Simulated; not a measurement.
# Valence band of 1T-TiS₂ monolayer compressed by 1 % at several photon energies

1T-TiS₂ monolayer compressed by 1 %, a = 3.378 Å in the plane. A PBEsol calculation by the program (a plane-wave cutoff of 420 eV and 12 × 12 × 1 k-points). Each shell's density of states is weighted with its atomic cross section and its angular factor (linearly polarised light, analyser at 10°) and broadened (Gaussian of 0.3 eV, Lorentzian of 0.1 eV growing by 0.05 eV per eV of depth). Atoms further below the surface count less.

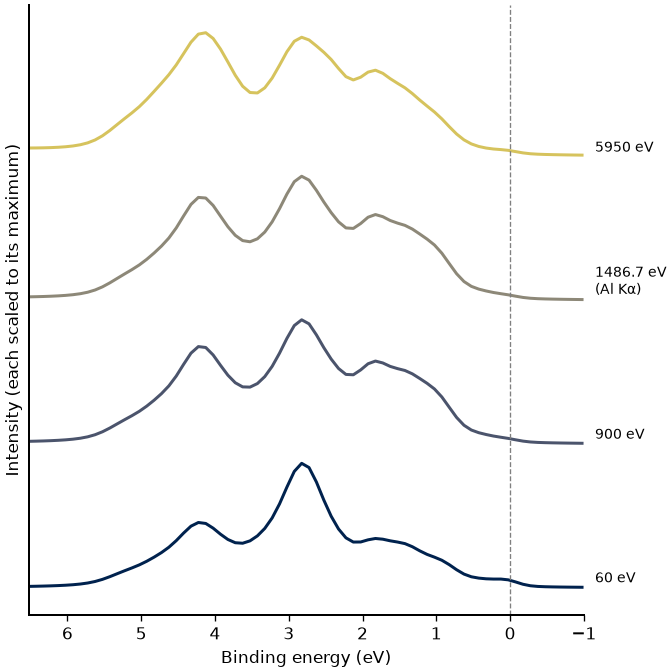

Shares of the plotted intensity:

| photon energy | S 3p (%) | Ti 3d (%) | S 3s (%) | Ti 4s (%) |
| --- | --- | --- | --- | --- |
| 60 eV | 38 | 60 | 2 | 0 |
| 900 eV | 80 | 10 | 8 | 1 |
| 1486.7 eV (Al Kα) | 77 | 6 | 14 | 2 |
| 5950 eV | 48 | 1 | 41 | 9 |

S 3s gives 2 % of the plotted intensity at 60 eV and 41 % at 5950 eV. Another strong line lies outside the plot: S 3s at 12.1 eV (with 900, 1486.7 and 5950 eV photons).

Kohn–Sham levels stand in for ionisation energies here, which is an approximation. By the usual oxidation states every shell is full or empty here, so PBEsol may have closed a gap that the real material has.

Measured cost: 2.6 s on 4 threads of AMD EPYC 7B13 (Zen 3), shared host (SCF, states at listed k-points and DOS, PBEsol, TiS2, 3 atoms, k-mesh 12×12×1, cutoff 420 eV).
